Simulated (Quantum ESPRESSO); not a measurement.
# ZnS (F-43m): converging a phonon run, part 4 of 4

Which settings are enough for the phonons of ZnS (F-43m)?

Quantum ESPRESSO 7.5; DFT LDA, scalar-relativistic, plane waves, PseudoDojo norm-conserving pseudopotentials.

So far. Step 16 (Linear response at Γ, k mesh 12×12×12): The highest optical mode without the LO-TO term lies at 291.2 cm⁻¹, +0.0 from the run before. Step 18 (Zone-centre response, k mesh 14×14×14): The highest optical mode without the LO-TO term lies at 291.2 cm⁻¹, +0.0 from the run before. The relaxed cell has a = 5.298 Å (conventional setting).

The database entry behind the starting cell differs from later determinations by our own check (about 0.1 % short), so it need not match the best structure at ambient conditions.

### Step 19. Ground state, k mesh 16×16×16

File scf.in:

```
 &control
    calculation='scf',
    prefix='x',
    outdir='./tmp',
    pseudo_dir='./pseudo',
    tprnfor=.true.,
    tstress=.true.,
 /
 &system
    ibrav=2,
    celldm(1)=10.01085497,
    nat=2,
    ntyp=2,
    ecutwfc=92.0,
    occupations='fixed',
    nbnd=15,
 /
 &electrons
    conv_thr=1.0d-12,
    mixing_beta=0.7,
    electron_maxstep=100,
 /
ATOMIC_SPECIES
 Zn     65.3800  Zn.upf
 S      32.0600  S.upf
ATOMIC_POSITIONS crystal
 Zn     0.250000000   0.250000000   0.250000000
 S      0.000000000   0.000000000   0.000000000
K_POINTS automatic
 16 16 16 0 0 0
```

Run with:

```
OMP_NUM_THREADS=1 mpirun -n 8 pw.x -nk 8 -in scf.in > scf.out
```

Log:

```text
[banners, grids, parts of the stress and lines that vanish by symmetry left out]
[banner, memory and clock lines left out]
Program PWSCF v.7.5

[...]
kinetic-energy cutoff     =      92.0000  Ry
     charge density cutoff     =     368.0000  Ry
     scf convergence threshold =      1.0E-12
[...]
Exchange-correlation= SLA  PW   NOGX NOGC
                           (   1   4   0   0   0   0   0)
[...]
24 Sym. Ops. (no inversion) found
[...]
number of k points=   145
[...]
End of self-consistent calculation
[...]
highest occupied, lowest unoccupied level (ev):     7.9274   10.0506
!    total energy              =    -440.08072302 Ry
[...]
convergence has been achieved in  10 iterations
[...]
atom    1 type  1   force =     0.00000000    0.00000000    0.00000000
     atom    2 type  2   force =     0.00000000    0.00000000    0.00000000
     Total force =     0.000000     Total SCF correction =     0.000000
[...]
total   stress  (Ry/bohr**3)                   (kbar)     P=       -0.03
[...]
XML data file, charge density, pseudopotentials, collected wavefunctions
```

The job ended after 18 s (8 MPI ranks of Arm Neoverse V2, shared host; 2.5 min of CPU time).

### Step 20. Linear response at Γ, k mesh 16×16×16

It starts from a fresh copy of the ground state of step 19.

File ph.in:

```
phonons
 &inputph
    prefix='x',
    outdir='./tmp',
    fildyn='s.dyn',
    tr2_ph=1.0d-18,
    epsil=.true.,
 /
0.000000000000 0.000000000000 0.000000000000
```

Run with:

```
OMP_NUM_THREADS=1 mpirun -n 8 ph.x -nk 8 -in ph.in > ph.out
```

Log:

```text
[banners, grids, parts of the stress and lines that vanish by symmetry left out]
[banner, memory and clock lines left out]
Program PHONON v.7.5

[...]
Exchange-correlation= PW
                           (   1   4   0   0   0   0   0)
[...]
kinetic-energy cut-off    =      92.0000  Ry
     charge density cut-off    =     368.0000  Ry
     convergence threshold     =      1.0E-18
[...]
Exchange-correlation= PW
                           (   1   4   0   0   0   0   0)
[...]
q = (   0.0000000   0.0000000   0.0000000 )
     25 Sym.Ops. (with q -> -q+G )
     G cutoff =  934.1797  (  29939 G-vectors)     FFT grid: ( 45, 45, 45)
     number of k points=   145
[...]
Mode symmetry, T_d (-43m)  point group:
[...]
Dielectric constant
[...]
End of electric fields calculation
          Dielectric constant in cartesian axis
          (       6.216692338      -0.000000000      -0.000000000 )
[...]
Ey  (        0.00000        1.90770        0.00000 )
      Ez  (       -0.00000        0.00000        1.90770 )
           atom    2  S     Mean Z*:       -1.90788
      Ex  (       -1.90788        0.00000        0.00000 )
      Ey  (        0.00000       -1.90788        0.00000 )
      Ez  (        0.00000        0.00000       -1.90788 )
          Effective charges Sum: Mean:       -0.00019
[...]
Effective charges (d Force / dE) in cartesian axis with asr applied:
           atom    1  Zn    Mean Z*:        1.90779
[...]
atom    2  S     Mean Z*:       -1.90779
[...]
q = (    0.000000000   0.000000000   0.000000000 )
[...]
freq (    1) =      -0.095650 [THz] =      -3.190557 [cm-1]
     freq (    2) =      -0.095650 [THz] =      -3.190557 [cm-1]
     freq (    3) =      -0.095650 [THz] =      -3.190557 [cm-1]
     freq (    4) =       8.729306 [THz] =     291.178316 [cm-1]
     freq (    5) =       8.729306 [THz] =     291.178316 [cm-1]
     freq (    6) =       8.729306 [THz] =     291.178316 [cm-1]
[...]
Mode symmetry, T_d (-43m)  point group:
     freq (   1-   3) =         -3.2  [cm-1]   --> T_2  G_15 P_4   I+R
     freq (   4-   6) =        291.2  [cm-1]   --> T_2  G_15 P_4   I+R
```

Elapsed: 9.8 min, on 8 MPI ranks.

The highest optical mode without the LO-TO term lies at 291.2 cm⁻¹, +0.0 from the run before.

### Step 21. The series together: k divisions

No sum rule. Series, by row:

| k divisions (longest) | mode 1 (cm⁻¹) | mode 2 (cm⁻¹) | mode 3 (cm⁻¹) | mode 4 (cm⁻¹) | mode 5 (cm⁻¹) | mode 6 (cm⁻¹) | mean ε∞ | pressure (GPa) | CPU time (s) |
| --- | --- | --- | --- | --- | --- | --- | --- | --- | --- |
| 4 | 1.71 | 1.71 | 1.71 | 291.4 | 291.4 | 291.4 | 8.722 | 0.38 | 290.1 |
| 6 | -1.42 | -1.42 | -1.42 | 291.2 | 291.2 | 291.2 | 6.746 | 0.02 | 542.7 |
| 8 | 2.96 | 2.96 | 2.96 | 291.2 | 291.2 | 291.2 | 6.348 | 0 | 1054 |
| 10 | -2.54 | -2.54 | -2.54 | 291.2 | 291.2 | 291.2 | 6.253 | 0 | 1573 |
| 12 | -2.99 | -2.99 | -2.99 | 291.2 | 291.2 | 291.2 | 6.227 | 0 | 2361 |
| 14 | -2.65 | -2.65 | -2.65 | 291.2 | 291.2 | 291.2 | 6.219 | 0 | 3374 |
| 16 | -3.19 | -3.19 | -3.19 | 291.2 | 291.2 | 291.2 | 6.217 | 0 | 4842 |

Shifts of the modes along the series. The frequency less that of the tightest run, optical mode 1 by k divisions:

| k divisions | frequency less that of the tightest run, optical mode 1 (cm⁻¹) |
| --- | --- |
| 4.00 | 0.21 |
| 6.00 | 0.02 |
| 8.00 | 0.01 |
| 10.00 | 0 |
| 12.00 | 0 |
| 14.00 | 0 |
| 16.00 | 0 |

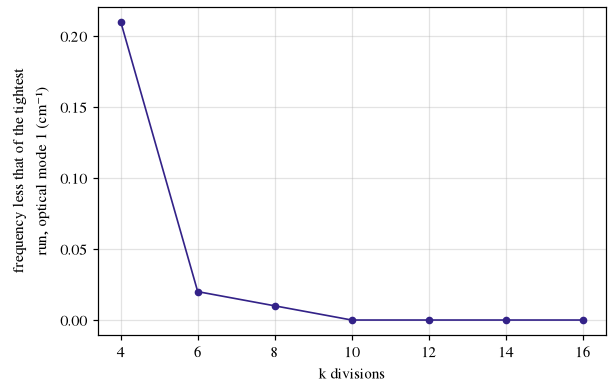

Frequency less that of the tightest run, optical mode 1 against k divisions.

The optical modes lie up to 0.2 cm⁻¹ from the reference run of the series, and 0.00 cm⁻¹ in the run next to it. These are the frequencies of ph.x before the sum rule.

### Step 22. What came out

- space group after relaxation: F-43m
- volume per atom: 18.6 Å³
- gap on the k-mesh: 2.12 eV
- highest optical zone-centre mode (no LO-TO term): 291.2 cm⁻¹
- highest mode moved by the LO-TO term: 347.1 cm⁻¹
- mean high-frequency dielectric constant: 6.35
- largest Born charge in size (third of the trace): 1.93 e
- mean static dielectric constant: 9.02
- imaginary optical modes at the zone centre (no q mesh in this session): none
- shift between the two tightest values of k divisions: 0 cm⁻¹

**Reading.** The step to the tightest k divisions moves no mode (acoustic ones at Γ apart) by more than 0.05 cm⁻¹, and from k divisions 4 on these modes hold within 1 cm⁻¹ of the tightest run. Over the series in k divisions the highest listed mode runs from 291.2 to 291.4 cm⁻¹ and the CPU time spans a factor of 17. At the LDA level the optical modes of ZnS (F-43m) at the zone centre (no LO-TO term) lie at 291 cm⁻¹. Along the directions run, the highest mode that the macroscopic field moves lies at 347 cm⁻¹. Lattice motion raises the mean dielectric constant from 6.348 to 9.022. The Born charge of Zn is 1.910 e against a formal charge of +2, close to the ionic value. The Lyddane-Sachs-Teller relation holds: (ωLO/ωTO)² is 1.42 and ε₀/ε∞ is 1.42. These are harmonic frequencies at zero temperature: anharmonic shifts and linewidths and thermal expansion are left out.

[Host names and launcher messages were left out of these logs when they were recorded.]

[Logs are printed without paths, hosts, clocks, repeated set-up lines and the standing remarks that a program may print on its own settings, such as how far it seeks lower states.]

[Hosts, paths, dates, database ids (printed as entryN), source tags and the programs' standing remarks are cut or masked in the printed files.]
